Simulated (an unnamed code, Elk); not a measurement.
**Optical response of a layer of GeSe (model structure)**

Wanted: the polarisability per area and the absorbance of a GeSe (model structure) sheet. The cell was made here by substitution or stacking, whether or not such a phase is known. The cell is first relaxed with the unnamed code.

Method: DFT, PBE, all-electron APW+lo, Dirac cores, scalar-relativistic bands, independent-particle optical response without local fields, in Elk 11.2.3 (patched build).

### Step 1. Set-up

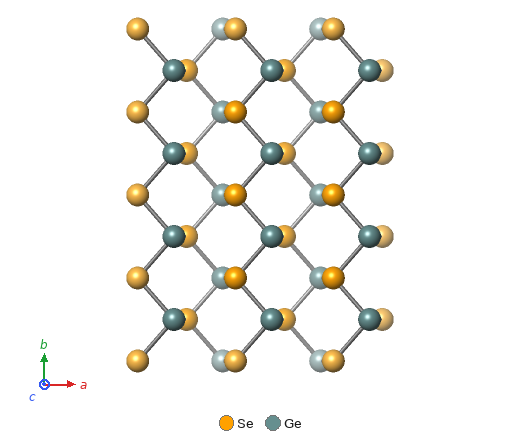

Start, viewed from above; selenium orange, germanium teal. 2×3×1 cells are drawn. Some periodic images of atoms are drawn too.

The cell holds 4 atoms: 2 Se and 2 Ge. Its edges and angles: a = 4.557 Å, b = 3.865 Å, c = 29.484 Å, α = 90.0°, β = 90.0°, γ = 90.0°. All S replaced by Se in a single layer of GeS. Vacuum lies along c. The height across the vacuum is the one that the program set for its solve, not the one typed.

Structure file:

```cif
data_structure
_symmetry_space_group_name_H-M 'P 1'
_symmetry_Int_Tables_number 1
_cell_length_a 4.5569
_cell_length_b 3.8648
_cell_length_c 29.4838
_cell_angle_alpha 90.000
_cell_angle_beta 90.000
_cell_angle_gamma 90.000
_cell_volume 519.25
loop_
_atom_site_label
_atom_site_type_symbol
_atom_site_fract_x
_atom_site_fract_y
_atom_site_fract_z
_atom_site_occupancy
Se1 Se 0.13000 0.00000 0.27931 1
Se2 Se 0.63000 0.50000 0.35429 1
Ge3 Ge 0.00000 0.00000 0.36500 1
Ge4 Ge 0.50000 0.50000 0.26861 1
```

### Step 2. Relaxation

Spectra hang on bond lengths, so the cell is first brought to its minimum.

This step: DFT, PBE, plane-wave PAW, default files, scalar-relativistic, relaxation (unnamed code).

input.yaml

```yaml
crystal:
  lattice:
    - [4.55694, 0.0, 0.0]
    - [0.0, 3.86476, 0.0]
    - [0.0, 0.0, 18.6810398]
  atoms:
    - { symbol: Se, position: [0.13, 0.0, 0.44082604] }
    - { symbol: Se, position: [0.63, 0.5, 0.55917396] }
    - { symbol: Ge, position: [0.0, 0.0, 0.57606381] }
    - { symbol: Ge, position: [0.5, 0.5, 0.42393619] }
  periodic: [true, true, false]
kpoints:
  mp_grid: { grid: [5, 6, 1] }
scf:
  occupations: { method: fermi_dirac, width: 0.05 }
hamiltonian:
  xc: pbe
output:
  forces: true
  stress: true
relax:
  f_tol: 0.02
  max_steps: 50
  cell: {}
```

Command:

```sh
$ dft run input.yaml --threads 2 --pin off --max-ram 5120MiB --backend cpu --events-out ev --progress --plain --runs-dir out
```

Numbers of over 12 decimals in the logs are rounded to 6 here.

What it wrote:

```text
Warning: crystal.periodic: the lattice vector that does not repeat stood 0.000° off the slab's normal, 18.681 Å along it as the deck builds it. The run solves the slab on a vector along the normal, 29.484 Å long, with every atom where it was (on the deck's vector they left 15.84 Å outside them, and the widest stretch free of ions among them is 2.21 Å). A fractional position that the run reports is one of the run's ce [...]
crystal.periodic: the lattice vector that does not repeat stood 0.000° off the slab's normal, 18.681 Å along it as the deck builds it. The run solves the slab on a vector along the normal, 29.484 Å long, with every atom where it was (on the deck's vector they left 15.84 Å outside them, and the widest stretch free of ions among them is 2.21 Å). A fractional position that the run reports is one of the run's cell, which [...]
Engine: dft, aarch64-unknown-linux-gnu
Pseudopotentials: kind: paw
Pseudopotential: Se, paw, valence charge 16, recommended cutoff 420 eV (normal), Se.paw
Pseudopotential: Ge, paw, valence charge 14, recommended cutoff 420 eV (normal), Ge.paw
Functional definition: PBE
  parameter kappa = 0.804
  parameter beta = 0.066725
  exchange = pbe_x(kappa = kappa, mu = beta*pi^2/3)
  correlation = pbe_c(beta = beta)
Crystal: 4 atoms, lattice volume = 519.253 Å³
Basis set: ecut = 420 eV, 10157 PW (Γ), exchange–correlation on 64×54×400 points (8 copies of the dense FFT grid, shifted against one another)
Bands: 36, of which v1, the nominal top of the filled ones, is band 30 counted from 1 (29 counted from 0)
Symmetry: 4 space group operations
Space group: Pmn21 (ITA 31), of the structure as read, at distance tolerance 8.0e-5 Å
k-points: 12 of 30 (time reversal used)
Non-local potential: Se, projectors of the file, l = 0: 2, l = 1: 2, l = 2: 3, l = 3: 1
Non-local potential: Ge, projectors of the file, l = 0: 2, l = 1: 2, l = 2: 3, l = 3: 1
PAW form: soft (Blöchl's): semilocal exchange-correlation on the pseudo side does not see the compensation charge
PAW one-centre angular grid: Se, 590 points (default); XC on 64 Gauss nodes
PAW one-centre angular grid: Ge, 590 points (default); XC on 64 Gauss nodes
Initial density: superposition of atomic densities (neutral atoms: chi_scale 0, normalization atom), corrected by the library's trained network
Initial wavefunctions: pseudopotential atomic-orbital guess
Functional: x = pbe(κ = 0.804, μ = 0.219515), c = pbe(β = 0.066725)
SCF iter   1: F=—  HF=-19528.856686 eV  |F-HF|=—  |Δ(HF+E_count)|=         —  Δρ=8.87e-4  dr2=5.75e-3  ethr=1.77e-3  ⟨swp⟩=9.9  Hψ=2111  notcnv=0
preconditioner: auto → Resta (q_TF=auto, 1.904 Å⁻¹)  ε∞=1.7  [insulator: Δε(μ)=1.286 eV  Ē_g=8.760 eV  σ=0.050 eV  W_gap=1.00  n_scr=60 (ndim 8)  ℏωp=7.3 eV  f_vac=0.775  D(μ)=0.00/eV (n_scr^D=0)  ε∞_Penn≈1.7  vacuum switching on, ρ_ref=5.6e-3 e/Å³]
SCF iter   2: F=—  HF=-19528.854077 eV  |F-HF|=—  |Δ(HF+E_count)|=   2.61e-3  Δρ=4.01e-4  dr2=1.18e-3  ethr=9.59e-6  ⟨swp⟩=3.0  Hψ=931  notcnv=0  defer=15
SCF iter   3: F=—  HF=-19528.854462 eV  |F-HF|=—  |Δ(HF+E_count)|=   3.86e-4  Δρ=1.86e-4  dr2=2.74e-4  ethr=1.97e-6  ⟨swp⟩=3.0  Hψ=783  notcnv=0  defer=15
SCF iter   4: F=—  HF=-19528.854554 eV  |F-HF|=—  |Δ(HF+E_count)|=   9.20e-5  Δρ=5.46e-5  dr2=2.13e-5  ethr=4.57e-7  ⟨swp⟩=2.6  Hψ=706  notcnv=0  defer=15
SCF iter   5: F=—  HF=-19528.854521 eV  |F-HF|=—  |Δ(HF+E_count)|=   3.30e-5  Δρ=1.70e-5  dr2=1.67e-6  ethr=3.55e-8  ⟨swp⟩=2.9  Hψ=754  notcnv=0  defer=15
SCF iter   6: F=—  HF=-19528.854523 eV  |F-HF|=—  |Δ(HF+E_count)|=   1.35e-6  Δρ=5.93e-6  dr2=1.43e-7  ethr=2.78e-9  ⟨swp⟩=2.7  Hψ=697  notcnv=0  defer=15
SCF iter   7: F=-19528.854523 eV  HF=-19528.854523 eV  |F-HF|=2.58e-8  |Δ(HF+E_count)|=   6.68e-7  Δρ=1.06e-6  dr2=5.56e-9  ethr=1.67e-10  ⟨swp⟩=6.0  Hψ=1587  notcnv=0
SCF 1 converged in 7 iterations: F = -19528.854523 eV  dr2 = 5.56e-9
  greatest PAW one-centre occupation: 1.000 electrons in one spin orbital (limit 2), on the Se atom at site 1 (counted from 0), in its partial waves of l = 2
relax step   1: F+E_penalty+E_count = -19528.85452347 eV  Δ(F+E_penalty+E_count) = +0.000e0 eV  max|allowed force component| = 2.813e-1 eV/Å  Δτ_max = 0.0000 Å  P = +0.304 N/m  Ω = 519.253 Å³  fix = [c, alpha, beta]  reactions: c +0.000 N/m  (7 SCF iters, dr2 threshold 1.00e-7 eV, accepted)
Crystal: 4 atoms, lattice volume = 521.266 Å³
Basis set: ecut = 420 eV, 10193 PW (Γ), exchange–correlation on 64×54×400 points (8 copies of the dense FFT grid, shifted against one another)
Initial density: handed on by an earlier stage of this run
Initial wavefunctions: those handed on with the density
iter 1 solved again at ethr=2.45e-5 eV; its pass at ethr=3.10e-3 eV (dr2=1.47e-2 eV) is discarded
SCF iter   1: F=—  HF=-19528.899624 eV  |F-HF|=—  |Δ(HF+E_count)|=         —  Δρ=1.99e-3  dr2=1.34e-2  ethr=2.45e-5  ⟨swp⟩=2.2  Hψ=2152  notcnv=0
preconditioner: auto → Resta (q_TF=auto, 1.903 Å⁻¹)  ε∞=1.7  [insulator: Δε(μ)=1.479 eV  Ē_g=8.826 eV  σ=0.050 eV  W_gap=1.00  n_scr=60 (ndim 8)  ℏωp=7.3 eV  f_vac=0.779  D(μ)=0.00/eV (n_scr^D=0)  ε∞_Penn≈1.7  vacuum switching on, ρ_ref=5.6e-3 e/Å³]
SCF iter   2: F=—  HF=-19528.898739 eV  |F-HF|=—  |Δ(HF+E_count)|=   8.85e-4  Δρ=1.05e-3  dr2=2.94e-3  ethr=2.24e-5  ⟨swp⟩=2.0  Hψ=555  notcnv=0
SCF iter   3: F=—  HF=-19528.899181 eV  |F-HF|=—  |Δ(HF+E_count)|=   4.42e-4  Δρ=2.90e-4  dr2=7.47e-4  ethr=4.90e-6  ⟨swp⟩=2.9  Hψ=600  notcnv=0
SCF iter   4: F=—  HF=-19528.899048 eV  |F-HF|=—  |Δ(HF+E_count)|=   1.33e-4  Δρ=5.55e-5  dr2=1.49e-5  ethr=1.24e-6  ⟨swp⟩=3.8  Hψ=841  notcnv=0
SCF iter   5: F=—  HF=-19528.898978 eV  |F-HF|=—  |Δ(HF+E_count)|=   7.06e-5  Δρ=1.90e-5  dr2=1.74e-6  ethr=2.48e-8  ⟨swp⟩=3.7  Hψ=950  notcnv=0
SCF iter   6: F=-19528.898978 eV  HF=-19528.898978 eV  |F-HF|=1.63e-7  |Δ(HF+E_count)|=   5.59e-7  Δρ=4.41e-6  dr2=7.09e-8  ethr=6.67e-10  ⟨swp⟩=6.2  Hψ=1651  notcnv=0
SCF 2 converged in 6 iterations: F = -19528.898978 eV  dr2 = 7.09e-8
  greatest PAW one-centre occupation: 1.000 electrons in one spin orbital (limit 2), on the Se atom at site 0 (counted from 0), in its partial waves of l = 2
relax step   2: F+E_penalty+E_count = -19528.89897836 eV  Δ(F+E_penalty+E_count) = -4.445e-2 eV  max|allowed force component| = 7.752e-2 eV/Å  Δτ_max = 0.0999 Å  P = +0.188 N/m  Ω = 521.266 Å³  energy of the carried Pulay correction = -4.181e-5 eV  fix = [c, alpha, beta]  reactions: c +0.000 N/m  (6 SCF iters, dr2 threshold 4.00e-7 eV, accepted)
Crystal: 4 atoms, lattice volume = 522.662 Å³
[...]
SCF iter   2: F=—  HF=-19528.907009 eV  |F-HF|=—  |Δ(HF+E_count)|=   1.90e-3  Δρ=1.23e-3  dr2=4.62e-3  ethr=3.66e-5  ⟨swp⟩=2.0  Hψ=522  notcnv=0
SCF iter   3: F=—  HF=-19528.907327 eV  |F-HF|=—  |Δ(HF+E_count)|=   3.17e-4  Δρ=2.73e-4  dr2=8.65e-4  ethr=7.70e-6  ⟨swp⟩=2.8  Hψ=696  notcnv=0
SCF iter   4: F=—  HF=-19528.907168 eV  |F-HF|=—  |Δ(HF+E_count)|=   1.59e-4  Δρ=5.74e-5  dr2=1.19e-5  ethr=1.44e-6  ⟨swp⟩=2.8  Hψ=587  notcnv=0
SCF iter   5: F=—  HF=-19528.907086 eV  |F-HF|=—  |Δ(HF+E_count)|=   8.17e-5  Δρ=2.04e-5  dr2=2.29e-6  ethr=1.99e-8  ⟨swp⟩=3.8  Hψ=988  notcnv=0
SCF iter   6: F=-19528.907086 eV  HF=-19528.907086 eV  |F-HF|=9.11e-8  |Δ(HF+E_count)|=   3.48e-8  Δρ=5.70e-6  dr2=1.42e-7  ethr=6.26e-10  ⟨swp⟩=4.7  Hψ=2064  notcnv=0
SCF 3 converged in 6 iterations: F = -19528.907086 eV  dr2 = 1.42e-7
relax step   3: F+E_penalty+E_count = -19528.90708643 eV  Δ(F+E_penalty+E_count) = -8.108e-3 eV  max|allowed force component| = 7.435e-2 eV/Å  Δτ_max = 0.1098 Å  P = -0.360 N/m  Ω = 522.662 Å³  energy of the carried Pulay correction = -7.074e-5 eV  fix = [c, alpha, beta]  reactions: c +0.000 N/m  (6 SCF iters, dr2 threshold 3.76e-7 eV, accepted)
[...]
relax step   4: F+E_penalty+E_count = -19528.91576559 eV  Δ(F+E_penalty+E_count) = -8.679e-3 eV  max|allowed force component| = 9.137e-2 eV/Å  Δτ_max = 0.0347 Å  P = +0.481 N/m  Ω = 506.281 Å³  energy of the carried Pulay correction = +2.735e-4 eV  fix = [c, alpha, beta]  reactions: c +0.000 N/m  (6 SCF iters, dr2 threshold 4.00e-7 eV, accepted)
[...]
relax step   5: F+E_penalty+E_count = -19528.92028727 eV  Δ(F+E_penalty+E_count) = -4.522e-3 eV  max|allowed force component| = 2.983e-2 eV/Å  Δτ_max = 0.0175 Å  P = +0.177 N/m  Ω = 509.897 Å³  energy of the carried Pulay correction = +1.966e-4 eV  fix = [c, alpha, beta]  reactions: c +0.000 N/m  (4 SCF iters, dr2 threshold 4.00e-7 eV, accepted)
[...]
relax step   6: F+E_penalty+E_count = -19528.92331240 eV  Δ(F+E_penalty+E_count) = -3.025e-3 eV  max|allowed force component| = 1.999e-2 eV/Å  Δτ_max = 0.0267 Å  P = +0.130 N/m  Ω = 505.015 Å³  energy of the carried Pulay correction = +3.006e-4 eV  fix = [c, alpha, beta]  reactions: c +0.000 N/m  (6 SCF iters, dr2 threshold 1.48e-7 eV, accepted)
[...]
relax step   7: F+E_penalty+E_count = -19528.92478560 eV  Δ(F+E_penalty+E_count) = -1.473e-3 eV  max|allowed force component| = 9.970e-4 eV/Å  Δτ_max = 0.0103 Å  P = +0.004 N/m  Ω = 505.717 Å³  energy of the carried Pulay correction = +2.855e-4 eV  fix = [c, alpha, beta]  reactions: c +0.000 N/m  (5 SCF iters, dr2 threshold 1.08e-7 eV, accepted)
[...]
relax step   8: F+E_penalty+E_count = -19528.92495847 eV  Δ(F+E_penalty+E_count) = -1.729e-4 eV  max|allowed force component| = 2.454e-3 eV/Å  Δτ_max = 0.0082 Å  P = +0.023 N/m  Ω = 503.972 Å³  energy of the carried Pulay correction = +3.229e-4 eV  fix = [c, alpha, beta]  reactions: c +0.000 N/m  (8 SCF iters, accepted)
Basis set: ecut = 420 eV, 9877 PW (Γ), exchange–correlation on 60×54×400 points (8 copies of the dense FFT grid, shifted against one another)
Initial wavefunctions: pseudopotential atomic-orbital guess (no wavefunctions were taken with the density)
iter 1 solved again at ethr=2.65e-7 eV; its pass at ethr=3.10e-3 eV (dr2=1.59e-4 eV) is discarded
SCF iter   1: F=—  HF=-19528.908994 eV  |F-HF|=—  |Δ(HF+E_count)|=         —  Δρ=2.81e-4  dr2=9.41e-6  ethr=2.65e-7  ⟨swp⟩=5.4  Hψ=3485  notcnv=0
preconditioner: auto → Resta (q_TF=auto, 1.914 Å⁻¹)  ε∞=1.7  [insulator: Δε(μ)=1.177 eV  Ē_g=8.835 eV  σ=0.050 eV  W_gap=1.00  n_scr=60 (ndim 8)  ℏωp=7.4 eV  f_vac=0.778  D(μ)=0.00/eV (n_scr^D=0)  ε∞_Penn≈1.7  vacuum switching on, ρ_ref=5.7e-3 e/Å³]
SCF iter   2: F=—  HF=-19528.919265 eV  |F-HF|=—  |Δ(HF+E_count)|=   1.03e-2  Δρ=1.41e-4  dr2=2.34e-6  ethr=1.57e-8  ⟨swp⟩=3.7  Hψ=848  notcnv=0  defer=1
SCF iter   3: F=—  HF=-19528.924350 eV  |F-HF|=—  |Δ(HF+E_count)|=   5.09e-3  Δρ=2.05e-5  dr2=3.14e-7  ethr=3.90e-9  ⟨swp⟩=3.1  Hψ=644  notcnv=0  defer=1
SCF iter   4: F=—  HF=-19528.924600 eV  |F-HF|=—  |Δ(HF+E_count)|=   2.50e-4  Δρ=3.18e-6  dr2=1.54e-8  ethr=5.23e-10  ⟨swp⟩=3.5  Hψ=798  notcnv=0  defer=1
SCF iter   5: F=—  HF=-19528.924615 eV  |F-HF|=—  |Δ(HF+E_count)|=   1.49e-5  Δρ=4.79e-7  dr2=9.12e-10  ethr=2.57e-11  ⟨swp⟩=3.1  Hψ=729  notcnv=0  defer=1
SCF iter   6: F=—  HF=-19528.924615 eV  |F-HF|=—  |Δ(HF+E_count)|=   1.88e-7  Δρ=1.81e-7  dr2=1.72e-10  ethr=1.52e-12  ⟨swp⟩=3.0  Hψ=758  notcnv=0  defer=1
SCF iter   7: F=-19528.924615 eV  HF=-19528.924615 eV  |F-HF|=1.87e-8  |Δ(HF+E_count)|=   7.42e-8  Δρ=4.12e-8  dr2=4.77e-12  ethr=1.00e-12  ⟨swp⟩=7.4  Hψ=2580  notcnv=0
SCF 9 converged in 7 iterations: F = -19528.924615 eV  dr2 = 4.77e-12
relax step   9: F+E_penalty+E_count = -19528.92461525 eV  Δ(F+E_penalty+E_count) = +3.432e-4 eV  max|allowed force component| = 2.432e-3 eV/Å  Δτ_max = 0.0000 Å  P = +0.024 N/m  Ω = 503.972 Å³  fix = [c, alpha, beta]  reactions: c +0.000 N/m  stress off target by 2.95e-2 N/m on what of the cell is left free  SCF on the basis re-selected at this cell (its energy is not comparable with the rows above)  (7 SCF iters)
basis re-selected at this cell: Δ(F+E_penalty+E_count) = +3.432e-4 eV, ΔP = +0.001 N/m vs the last step (what re-selecting the basis moved, of the pressure what is left beyond the Pulay correction that the steps carried, after the strain that the cell walked since its last selection, with what the two solves' SCF thresholds leave and, on support functions, any second-order correction that the steps lacked; it is no measure of the basis error at this ecutwfc). The dense FFT grid was sized anew with the basis: this SCF ran on 30×27×200 points, the steps before it on 32×27×200, so part of this shift can come from that change (see relax.cell in the input reference). [rest of the remark cut]
SCF converged after 7 iterations
Free energy (F): -19528.924615 eV
Harris-Foulkes:  -19528.924615 eV  (|F-HF|=1.87e-8)
Internal energy: -19528.924614 eV  (E = F + TS)
E sigma→0 (E₀):  -19528.924615 eV
Entropy (-TS):   -0.000001 eV (-0.000 meV/atom)
Fermi energy:    -3.985583 eV
--- Per-component energies (eV) ---
  E_band       = -1826.194925
  E_kinetic    = 453.679613
  E_local      = -120719.118835  (includes V_loc(G=0)·N_el)
  E_nonlocal   = -363.500758
  E_hartree    = 59647.167973
  E_xc         = -357.878428
  E_vxc        = -322.686717  (∫ρ·V_xc dr)
  E_paw        = -7851.952678  (= ΣΔE_a)
  E_vpaw       = -168.903318  (= ΣTr[D̂ρ^β])
  E_aug_tail   = -0.000608  (compensation charges beyond the density's cutoff)
  E_ewald      = 49662.679106
  E_smearing   = -0.000001  (= −TS)
  E_closure    = 0.000000  (closes the sum)
  Σ components = -19528.924615   (vs F -19528.924615, Δ=0.00e0)
--- Forces (eV/Å), atoms counted from 1 ---
  atom   1  Se    -0.00243161     0.00000000     0.00049702
  atom   2  Se    -0.00243161     0.00000000    -0.00049702
  atom   3  Ge     0.00243170     0.00000000     0.00159977
  atom   4  Ge     0.00243170     0.00000000    -0.00159977
  max |Σ_I F_I| component: 1.86e-7 eV/Å
--- 2D stress c σ (N/m, compression-positive) ---
        0.029506       0.000000       0.000000
        0.000000       0.017664       0.000000
        0.000000       0.000000       0.000000
  P = ½ c Tr σ = 0.0236 N/m
--- Relaxed structure (8 steps of the walk, 8 accepted, 1 SCFs on fresh bases) ---
  F+E_penalty+E_count = -19528.92461525 eV   max|allowed force component| = 2.432e-3 eV/Å   (the final SCF, on the basis selected at the relaxed cell)
  cell:  # Å, volume = 503.9724 Å³
    - [4.303104, 0.0, 0.0]
    - [0.0, 3.972294, 0.0]
    - [0.0, 0.0, 29.483804]
  atoms:
    - { symbol: Se, position: [0.110749, 0, 0.272896] }
    - { symbol: Se, position: [0.610749, 0.5, 0.360707] }
    - { symbol: Ge, position: [0.019251, 0, 0.358067] }
    - { symbol: Ge, position: [0.519251, 0.5, 0.275537] }
```

Run time: 59 s. Hardware: 2 threads of Arm Neoverse V2, shared host; peak memory 0.68 GiB; 1.9 min of CPU time.

With the open boundary the program solves in a cell lengthened to 29.5 Å along the normal; volumes below are of that cell.

The steps of the relaxation:

| step | energy less that of the first step (eV) | largest force component (eV/Å) | volume (Å³) |
| --- | --- | --- | --- |
| 1 | 0.0000 | 0.2813 | 519.25 |
| 2 | -0.0445 | 0.0775 | 521.27 |
| 3 | -0.0526 | 0.0744 | 522.66 |
| 4 | -0.0612 | 0.0914 | 506.28 |
| 5 | -0.0658 | 0.0298 | 509.90 |
| 6 | -0.0688 | 0.0200 | 505.01 |
| 7 | -0.0703 | 0.0010 | 505.72 |
| 8 | -0.0704 | 0.0025 | 503.97 |
| 9* | -0.0701 | 0.0024 | 503.97 |

Relaxation steps marked * repeat the geometry before them on a plane-wave basis chosen anew for their cell, so energy and pressure can jump there.

Forces are held to the 4 operations that the run works with; a distortion that breaks them can't arise in this run.

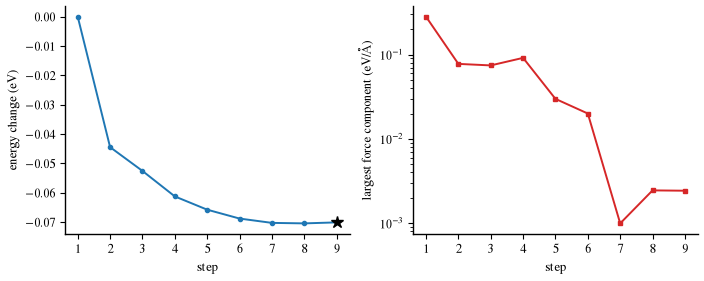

Energy and largest force along the relaxation. Stars mark steps on a basis chosen anew.

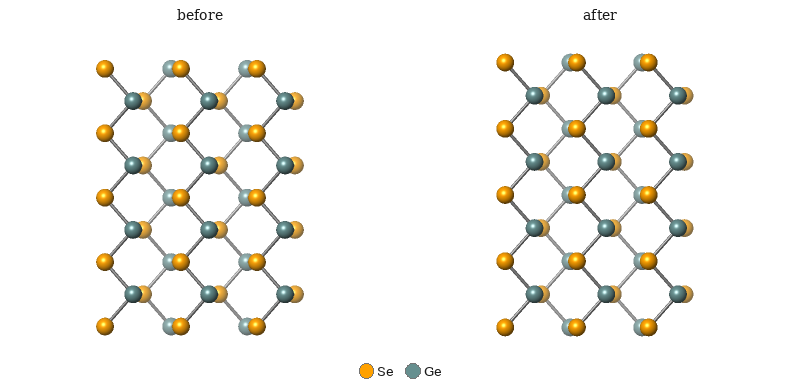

The structure before and after the relaxation, drawn at the same scale.

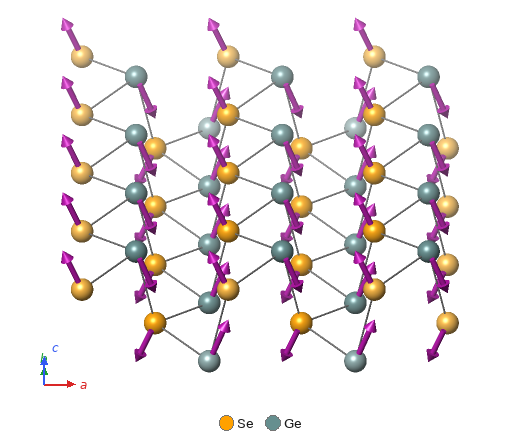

Displacements in the relaxation, exaggerated, measured against the changing cell; the longest in the cell stands for 0.22 Å. 2×3×1 cells are drawn. Some periodic images of atoms are drawn too.

| cell as run | before | after | change |
| --- | --- | --- | --- |
| a (Å) | 4.557 | 4.303 | -5.6 % |
| b (Å) | 3.865 | 3.972 | +2.8 % |

The atoms that moved most (Å, along periodic axes as changes of fractional coordinates times the final cell, across vacuum about the mean position):

| atom | dx | dy | dz | length |
| --- | --- | --- | --- | --- |
| Ge4 | 0.083 | 0.000 | 0.204 | 0.220 |
| Ge3 | 0.083 | 0.000 | -0.204 | 0.220 |
| Se1 | -0.083 | 0.000 | -0.189 | 0.206 |
| Se2 | -0.083 | 0.000 | 0.189 | 0.206 |

Final coordinates:

```xyz
4
Lattice="4.3031 0.0000 0.0000 0.0000 3.9723 0.0000 0.0000 0.0000 29.4838" Properties=species:S:1:pos:R:3
Se    0.4766    0.0000    8.0460
Se    2.6281    1.9861   10.6350
Ge    0.0828    0.0000   10.5572
Ge    2.2344    1.9861    8.1239
```

The relaxation ends with a largest force component of 0.0024 eV/Å.

[end of part 1 of 2]

[Machine, clock and banner lines and Python warnings are left out of the logs.]

[Logs are printed without paths, hosts, clocks, repeated set-up lines and the standing remarks that a program may print on its own settings, such as how far it seeks lower states.]

[Hosts, paths, dates, database ids (printed as entryN), source tags and the programs' standing remarks are cut or masked in the printed files.]
